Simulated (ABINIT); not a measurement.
**LiHF2: electron–phonon self-energy of the band edges in ABINIT**

How far do phonons shift the band edges of LiHF2, and how fast does the sum over wavevectors converge?

Method: DFT LDA, scalar-relativistic, plane waves, PseudoDojo norm-conserving pseudopotentials, in ABINIT 10.8.3.

**1. Set-up**

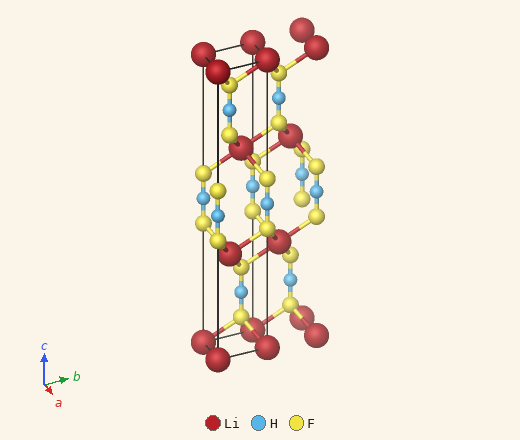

The cell as given, slightly off an axis (lithium red, hydrogen blue, fluorine yellow). 1×2×1 cells are drawn. This picture shows the conventional cell, with its axes. Bonds to atoms that aren't drawn are left out. Some periodic images of atoms are drawn too.

Structure file:

```cif
data_structure
_symmetry_space_group_name_H-M 'R-3m:H'
_symmetry_Int_Tables_number 166
_cell_length_a 2.9340
_cell_length_b 2.9340
_cell_length_c 13.1001
_cell_angle_alpha 90.000
_cell_angle_beta 90.000
_cell_angle_gamma 120.000
_cell_volume 97.66
loop_
_atom_site_label
_atom_site_type_symbol
_atom_site_symmetry_multiplicity
_atom_site_Wyckoff_symbol
_atom_site_fract_x
_atom_site_fract_y
_atom_site_fract_z
_atom_site_occupancy
Li1 Li 3 a 0.00000 0.00000 0.00000 1
H1 H 3 b 0.33333 0.66667 0.16667 1
F1 F 6 c 0.33333 0.66667 0.07997 1
```

**2. Relaxation**

Band edges move by tens of meV for each per cent of volume, so cell and ions are relaxed before anything is read from the bands.

relax.abi reads:

```
# relaxation
ionmov 2
optcell 2
ecutsm 0.5
dilatmx 1.08
ntime 40
tolmxf 2.0d-06
tolvrs 1.0d-14
prtwf 0
prtden 0
chksymtnons 0

# basis, mesh and filling
ecut 42.0
ngkpt 6 6 6
nshiftk 1
shiftk 0.0 0.0 0.0
istwfk *1
occopt 1
nband 9
nstep 100
diemac 9.0
prtebands 0
prtgsr 0

# cell and atoms
acell 3*1.0 Angstrom
rprim 
    1.46698359 0.84696337 4.36668872
    -1.46698359 0.84696337 4.36668872
    0.0 -1.69392674 4.36668872
ntypat 3
znucl 3 1 9
natom 4
typat 1 2 3 3
xred 
    0.0 0.0 0.0
    0.5 0.5 0.5
    0.41330188 0.41330188 0.41330188
    0.58669812 0.58669812 0.58669812
pp_dirpath "./pseudo"
pseudos "Li.upf, H.upf, F.upf"
```

Command:

```sh
$ OMP_NUM_THREADS=1 mpirun -n 8 abinit relax.abi > relax.log
```

Numbers of over 12 decimals in the logs are rounded to 6 here.

What it wrote:

```text
- input  file    -> relax.abi
- output file    -> relax.abo
- root for input  files -> relaxi
- root for output files -> relaxo

 Symmetries : space group R-3 m (#166); Bravais hR (rhombohedral)
================================================================================
 Values of the parameters that define the memory need of the present run
     intxc =       0    ionmov =       2      iscf =       7    lmnmax =       5
[...]
xangst     -3.5071780041E-19 -3.1163447496E-19 -6.4686942455E-20
[...]
xcart     -6.6276059025E-19 -5.8890380907E-19 -1.2224060516E-19
[...]
xred     -1.8914589516E-19  5.4286901087E-20  1.1989622147E-19
[...]
4.1255122328E-01  4.1255122328E-01  4.1255122328E-01
                       5.8744877672E-01  5.8744877672E-01  5.8744877672E-01
            znucl        3.00000    1.00000    9.00000

================================================================================
[key lines of the parts left out:]
pressure_GPa:   1.5859E-05
Total energy (etotal) [Ha]= -5.70257871826068E+01
```

Wall time 95 s (8 MPI ranks of Arm Neoverse V2, shared host); peak memory 0.12 GiB.

Relaxation path:

```
step  energy less that of the first step (eV)  largest force (eV/Å)  volume (Å³)
   1                                   0.0000                0.1414        32.55
   2                                  -0.0035                0.1495        32.32
   3                                  -0.0122                0.0657        31.13
   4                                  -0.0124                0.0176        31.16
   5                                  -0.0125                0.0234        31.15
   6                                  -0.0125                0.0271        31.14
   7                                  -0.0126                0.0229        31.11
   8                                  -0.0126                0.0094        31.09
   9                                  -0.0126                0.0008        31.08
  10                                  -0.0126                0.0000        31.09
  11                                  -0.0126                0.0000        31.09
```

```
conventional cell, symmetrised  before   after  change
                         a (Å)   2.934   2.881  -1.8 %
                         b (Å)   2.934   2.881  -1.8 %
                         c (Å)  13.100  12.970  -1.0 %
              volume (Å³/atom)    8.14    7.77  -4.5 %
```

Final coordinates:

```xyz
4
Lattice="1.4407 0.8318 4.3232 -1.4407 0.8318 4.3232 0.0000 -1.6636 4.3232" Properties=species:S:1:pos:R:3 pbc="T T T"
Li    0.0000    0.0000    0.0000
H     0.0000    0.0000    6.4848
F     0.0000    0.0000    5.3506
F     0.0000    0.0000    7.6190
```

This step gave:

| Property | Result |
| --- | --- |
| free energy | -1551.7507 eV |
| volume per atom | 7.771 Å³ |
| pressure | 1.59e-5 GPa |

The cell shrank by 4.5 % in volume. From the first step to the last the energy fell by 0.013 eV, and the largest move was 0.010 Å (F3 and 1 other atom alike).

**3. Ground state**

The ground state, with its potential written out for the Sternheimer part of the self-energy.

gs.abi reads:

```
# ground state
tolvrs 1.0d-16
prtden 1
prtwf 1

# basis, mesh and filling
ecut 42.0
ngkpt 6 6 6
nshiftk 1
shiftk 0.0 0.0 0.0
istwfk *1
occopt 1
nband 9
nstep 100
diemac 9.0
prtebands 0
prtgsr 0

# cell and atoms
acell 3*1.0 Angstrom
rprim 
    1.440717134 0.8317984251 4.323192247
    -1.440717134 0.8317984251 4.323192247
    0.0 -1.66359685 4.323192247
ntypat 3
znucl 3 1 9
natom 4
typat 1 2 3 3
xred 
    0.0 0.0 0.0
    0.5 0.5 0.5
    0.4125512233 0.4125512233 0.4125512233
    0.5874487767 0.5874487767 0.5874487767
pp_dirpath "./pseudo"
pseudos "Li.upf, H.upf, F.upf"

prtpot 1
```

Command:

```sh
$ OMP_NUM_THREADS=1 mpirun -n 8 abinit gs.abi > gs.log
```

What it wrote:

```text
- input  file    -> gs.abi
- output file    -> gs.abo
- root for input  files -> gsi
- root for output files -> gso

 Symmetries : space group R-3 m (#166); Bravais hR (rhombohedral)
================================================================================
 Values of the parameters that define the memory need of the present run
     intxc =       0    ionmov =       0      iscf =       7    lmnmax =       5
     lnmax =       5     mgfft =      54  mpssoang =       3    mqgrid =    3001
[...]
0.02778    0.00463
           xangst      0.0000000000E+00  0.0000000000E+00  0.0000000000E+00
[...]
xcart      0.0000000000E+00  0.0000000000E+00  0.0000000000E+00
[...]
xred      0.0000000000E+00  0.0000000000E+00  0.0000000000E+00
[...]
4.1255122330E-01  4.1255122330E-01  4.1255122330E-01
                       5.8744877670E-01  5.8744877670E-01  5.8744877670E-01
            znucl        3.00000    1.00000    9.00000

================================================================================
[key lines of the parts left out:]
pressure_GPa:  -1.7523E-02
```

Run time: 10 s. Hardware: 8 MPI ranks; peak memory 0.1 GiB; 79 s of CPU time.

Numbers from this step:

| Quantity | Value |
| --- | --- |
| free energy | -1551.7508 eV |
| pressure | -0.01752 GPa |

The run ends at a pressure of -0.02 GPa.

**4. Linear response on the coarse mesh**

Phonons and first-order potentials on the 3×3×3 mesh, with the field response for the long-range dipole terms.

dfpt.abi reads:

```
ndtset 7

# common to the responses
getwfk_filepath "gso_WFK"
nqpt 1
kptopt 3
rfphon 1
rfatpol 1 4
rfdir 1 1 1
tolvrs 1.0d-08
prtpot 1
prtwf 0
prepgkk 0

# d/dk
qpt1 0.0 0.0 0.0
kptopt1 2
rfphon1 0
rfelfd1 2
iscf1 -3
tolvrs1 0.0
tolwfr1 1.0d-18
prtwf1 1
prtpot1 0

# zone centre: displacements and field
qpt2 0.0 0.0 0.0
kptopt2 2
rfelfd2 3
getddk2 1

# the other wavevectors
qpt3 0.3333333333 0.0 0.0
qpt4 0.3333333333 0.3333333333 0.0
qpt5 -0.3333333333 0.3333333333 0.0
qpt6 0.3333333333 0.3333333333 0.3333333333
qpt7 -0.3333333333 0.3333333333 0.3333333333
getwfq_filepath3 "gso_WFK"
getwfq_filepath4 "gso_WFK"
getwfq_filepath5 "gso_WFK"
getwfq_filepath6 "gso_WFK"
getwfq_filepath7 "gso_WFK"

# basis, mesh and filling
ecut 42.0
ngkpt 6 6 6
nshiftk 1
shiftk 0.0 0.0 0.0
istwfk *1
occopt 1
nband 9
nstep 100
diemac 9.0
prtebands 0
prtgsr 0

# cell and atoms
acell 3*1.0 Angstrom
rprim 
    1.440717134 0.8317984251 4.323192247
    -1.440717134 0.8317984251 4.323192247
    0.0 -1.66359685 4.323192247
ntypat 3
znucl 3 1 9
natom 4
typat 1 2 3 3
xred 
    0.0 0.0 0.0
    0.5 0.5 0.5
    0.4125512233 0.4125512233 0.4125512233
    0.5874487767 0.5874487767 0.5874487767
pp_dirpath "./pseudo"
pseudos "Li.upf, H.upf, F.upf"
```

Command:

```sh
$ OMP_NUM_THREADS=1 mpirun -n 8 abinit dfpt.abi > dfpt.log
```

What it wrote:

```text
- input  file    -> dfpt.abi
- output file    -> dfpt.abo
- root for input  files -> dfpti
- root for output files -> dfpto

 DATASET    1 : space group R-3 m (#166); Bravais hR (rhombohedral)
================================================================================
 Values of the parameters that define the memory need for DATASET  1 (RF).
     intxc =       0      iscf =      -3    lmnmax =       5     lnmax =       5
     mgfft =      54  mpssoang =       3    mqgrid =    3001     natom =       4
[...]
[...]
                       outvars : Printing only first  50 k-points.
           xangst      0.0000000000E+00  0.0000000000E+00  0.0000000000E+00
[...]
xcart      0.0000000000E+00  0.0000000000E+00  0.0000000000E+00
[...]
xred      0.0000000000E+00  0.0000000000E+00  0.0000000000E+00
[...]
4.1255122330E-01  4.1255122330E-01  4.1255122330E-01
                       5.8744877670E-01  5.8744877670E-01  5.8744877670E-01
            znucl        3.00000    1.00000    9.00000

================================================================================
```

It took 21 min on 8 MPI ranks; peak memory 0.18 GiB.

ε∞:

```
1.90 0.00 0.00
0.00 1.90 0.00
0.00 0.00 2.17
```

The principal values of the ε∞ are 1.90, 1.90 and 2.17.

**5. Bands for the sum, k-mesh 3×3×3**

The sum over wavevectors needs wavefunctions at k + q, with a few empty bands.

nscf3_19.abi reads:

```
# bands on the mesh of the sum
iscf -2
getden_filepath "gso_DEN"
tolwfr 1.0d-16
nbdbuf 4
prtwf 1

# basis, mesh and filling
ecut 42.0
ngkpt 3 3 3
nshiftk 1
shiftk 0.0 0.0 0.0
istwfk *1
occopt 1
nband 23
nstep 100
diemac 9.0
prtebands 0
prtgsr 0

# cell and atoms
acell 3*1.0 Angstrom
rprim 
    1.440717134 0.8317984251 4.323192247
    -1.440717134 0.8317984251 4.323192247
    0.0 -1.66359685 4.323192247
ntypat 3
znucl 3 1 9
natom 4
typat 1 2 3 3
xred 
    0.0 0.0 0.0
    0.5 0.5 0.5
    0.4125512233 0.4125512233 0.4125512233
    0.5874487767 0.5874487767 0.5874487767
pp_dirpath "./pseudo"
pseudos "Li.upf, H.upf, F.upf"
```

Command:

```sh
$ OMP_NUM_THREADS=1 mpirun -n 8 abinit nscf3_19.abi > nscf3_19.log
```

What it wrote:

```text
- input  file    -> nscf3_19.abi
- output file    -> nscf3_19.abo
- root for input  files -> nscf3_19i
- root for output files -> nscf3_19o

 Symmetries : space group R-3 m (#166); Bravais hR (rhombohedral)
================================================================================
 Values of the parameters that define the memory need of the present run
     intxc =       0    ionmov =       0      iscf =      -2    lmnmax =       5
     lnmax =       5     mgfft =      54  mpssoang =       3    mqgrid =    3001
[...]
wtk        0.03704    0.22222    0.22222    0.22222    0.07407    0.22222
           xangst      0.0000000000E+00  0.0000000000E+00  0.0000000000E+00
[...]
xcart      0.0000000000E+00  0.0000000000E+00  0.0000000000E+00
[...]
xred      0.0000000000E+00  0.0000000000E+00  0.0000000000E+00
[...]
4.1255122330E-01  4.1255122330E-01  4.1255122330E-01
                       5.8744877670E-01  5.8744877670E-01  5.8744877670E-01
            znucl        3.00000    1.00000    9.00000

================================================================================
```

It took 3.6 s on 8 MPI ranks; peak memory 0.08 GiB; 28 s of CPU time.

This step gave:

```
gap on the mesh of this run : 8.338 eV
```

**6. Self-energy, k-mesh 3×3×3, fine mesh 3×3×3**

The Fan–Migdal and Debye–Waller terms at the band edges. High empty bands enter by the Sternheimer equation, and the divergence of polar coupling at the zone centre is integrated analytically.

eph_q3.abi reads:

```
# electron-phonon self-energy
optdriver 7
eph_task 4
getddb_filepath "merged_DDB"
getdvdb_filepath "merged_DVDB"
getwfk_filepath "nscf3_19o_WFK"
getpot_filepath "gso_POT"
ddb_ngqpt 3 3 3
eph_ngqpt_fine 3 3 3
eph_stern 1
eph_intmeth 1
zcut 0.01 eV
tmesh 0.0 100.0 9
gw_qprange 0
symsigma 1
eph_frohl_ntheta 12
nfreqsp 241
freqspmax 2.4 eV
prtphdos 0
mixprec 1
boxcutmin 1.1
tolwfr 1.0d-14

# basis, mesh and filling
ecut 42.0
ngkpt 3 3 3
nshiftk 1
shiftk 0.0 0.0 0.0
istwfk *1
occopt 1
nband 19
nstep 100
diemac 9.0
prtebands 0
prtgsr 0

# cell and atoms
acell 3*1.0 Angstrom
rprim 
    1.440717134 0.8317984251 4.323192247
    -1.440717134 0.8317984251 4.323192247
    0.0 -1.66359685 4.323192247
ntypat 3
znucl 3 1 9
natom 4
typat 1 2 3 3
xred 
    0.0 0.0 0.0
    0.5 0.5 0.5
    0.4125512233 0.4125512233 0.4125512233
    0.5874487767 0.5874487767 0.5874487767
pp_dirpath "./pseudo"
pseudos "Li.upf, H.upf, F.upf"
```

mrgddb.in reads:

```
merged_DDB
merged
6
dfpto_DS2_DDB
dfpto_DS3_DDB
dfpto_DS4_DDB
dfpto_DS5_DDB
dfpto_DS6_DDB
dfpto_DS7_DDB
```

mrgdv.in reads:

```
merged_DVDB
merged
30
dfpto_DS2_POT1
dfpto_DS2_POT4
dfpto_DS2_POT7
dfpto_DS3_POT1
dfpto_DS3_POT2
dfpto_DS3_POT4
dfpto_DS3_POT5
dfpto_DS3_POT7
dfpto_DS3_POT8
dfpto_DS4_POT1
dfpto_DS4_POT3
dfpto_DS4_POT4
dfpto_DS4_POT6
dfpto_DS4_POT7
dfpto_DS4_POT9
dfpto_DS5_POT1
dfpto_DS5_POT3
dfpto_DS5_POT4
dfpto_DS5_POT6
dfpto_DS5_POT7
dfpto_DS5_POT9
dfpto_DS6_POT1
dfpto_DS6_POT4
dfpto_DS6_POT7
dfpto_DS7_POT1
dfpto_DS7_POT2
dfpto_DS7_POT4
dfpto_DS7_POT5
dfpto_DS7_POT7
dfpto_DS7_POT8
```

Command:

```sh
$ OMP_NUM_THREADS=1 mpirun -n 8 abinit eph_q3.abi > eph_q3.log
```

What it wrote:

```text
- input  file    -> eph_q3.abi
- output file    -> eph_q3.abo
- root for input  files -> eph_q3i
- root for output files -> eph_q3o

 Symmetries : space group R-3 m (#166); Bravais hR (rhombohedral)
================================================================================
 Values of the parameters that define the memory need of the present run
     intxc =       0    ionmov =       0      iscf =       7    lmnmax =       5
     lnmax =       5     mgfft =      30  mpssoang =       3    mqgrid =    3001
[...]
typat      1  2  3  3
           xangst      0.0000000000E+00  0.0000000000E+00  0.0000000000E+00
[...]
xcart      0.0000000000E+00  0.0000000000E+00  0.0000000000E+00
[...]
xred      0.0000000000E+00  0.0000000000E+00  0.0000000000E+00
[...]
4.1255122330E-01  4.1255122330E-01  4.1255122330E-01
                       5.8744877670E-01  5.8744877670E-01  5.8744877670E-01
             zcut      3.67493222E-04 Hartree
            znucl        3.00000    1.00000    9.00000

================================================================================
```

Elapsed: 4.9 s, on 8 MPI ranks; peak memory 0.1 GiB.

Bands 1 to 9 are filled; E_QP and Z are left blank where the level sits near a pole and the linearised equation fails. Self energy, by row:

| T (K) | k1 | k2 | k3 | band | E_KS (eV) | E_QP (eV) | E_QP - E_KS (eV) | Re Sigma(E_KS) (eV) | Im Sigma(E_KS) (eV) | Z | Fan-Migdal (eV) | Debye-Waller (eV) |
| --- | --- | --- | --- | --- | --- | --- | --- | --- | --- | --- | --- | --- |
| 0 | 0.3333 | 0.3333 | 0.3333 | 8 | -2.511 | - | - | 1.384 | -0.033 | - | -9.783 | 11.17 |
| 0 | 0.3333 | 0.3333 | 0.3333 | 9 | -2.511 | - | - | 1.384 | -0.033 | - | -9.783 | 11.17 |
| 0 | 0.3333 | 0.3333 | 0.3333 | 10 | 6.492 | - | - | -0.886 | -0.015 | - | -2.368 | 1.482 |
| 300 | 0.3333 | 0.3333 | 0.3333 | 8 | -2.511 | - | - | 1.486 | -0.052 | - | -49.91 | 51.39 |
| 300 | 0.3333 | 0.3333 | 0.3333 | 9 | -2.511 | - | - | 1.486 | -0.052 | - | -49.91 | 51.39 |
| 300 | 0.3333 | 0.3333 | 0.3333 | 10 | 6.492 | - | - | -0.883 | -0.017 | - | -6.17 | 5.288 |
| 600 | 0.3333 | 0.3333 | 0.3333 | 8 | -2.511 | - | - | 1.741 | -0.098 | - | -98.72 | 100.5 |
| 600 | 0.3333 | 0.3333 | 0.3333 | 9 | -2.511 | - | - | 1.741 | -0.098 | - | -98.72 | 100.5 |
| 600 | 0.3333 | 0.3333 | 0.3333 | 10 | 6.492 | - | - | -0.911 | -0.024 | - | -11.1 | 10.19 |
| 0 | 0 | 0 | 0 | 8 | -2.694 | - | - | 1.076 | -0.134 | - | -9.903 | 10.98 |
| 0 | 0 | 0 | 0 | 9 | -2.694 | - | - | 1.076 | -0.134 | - | -9.903 | 10.98 |
| 0 | 0 | 0 | 0 | 10 | 5.827 | 5.082 | -0.745 | -0.88 | -0.001 | 0.847 | -2.053 | 1.173 |
| 300 | 0 | 0 | 0 | 8 | -2.694 | - | - | 1.083 | -0.159 | - | -49.45 | 50.53 |
| 300 | 0 | 0 | 0 | 9 | -2.694 | - | - | 1.083 | -0.159 | - | -49.45 | 50.53 |
| 300 | 0 | 0 | 0 | 10 | 5.827 | 5.081 | -0.746 | -0.931 | -0.002 | 0.802 | -4.663 | 3.732 |
| 600 | 0 | 0 | 0 | 8 | -2.694 | - | - | 1.066 | -0.226 | - | -97.7 | 98.77 |
| 600 | 0 | 0 | 0 | 9 | -2.694 | - | - | 1.066 | -0.226 | - | -97.7 | 98.77 |
| 600 | 0 | 0 | 0 | 10 | 5.827 | 5.068 | -0.759 | -1.04 | -0.002 | 0.73 | -8.121 | 7.08 |

Non-adiabatic Allen-Heine-Cardona theory, fixed cell. Table of shift of the fundamental gap, on the mass shell by temperature:

```
temperature (K)  shift of the fundamental gap, on the mass shell (meV)
              0                                                  -2264
            100                                                  -2277
            200                                                  -2330
            300                                                  -2417
            400                                                  -2525
            500                                                  -2648
            600                                                  -2781
            700                                                  -2923
            800                                                  -3071
```

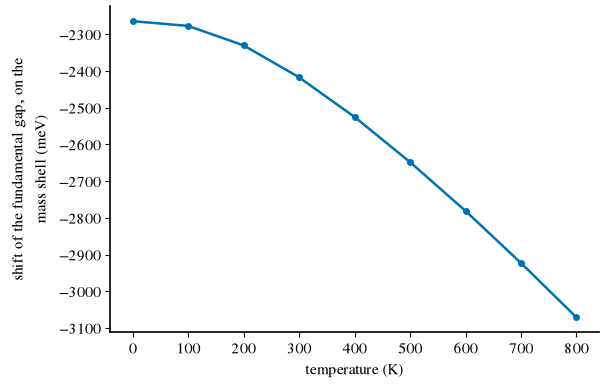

Shift of the fundamental gap, on the mass shell, plotted against temperature.

[end of part 1 of 3]

[Launcher and loader lines and one remark on files are left out of these logs.]

[Logs are printed without paths, hosts, clocks, repeated set-up lines and the standing remarks that a program may print on its own settings, such as how far it seeks lower states.]

[Hosts, paths, dates, database ids (printed as entryN), source tags and the programs' standing remarks are cut or masked in the printed files.]
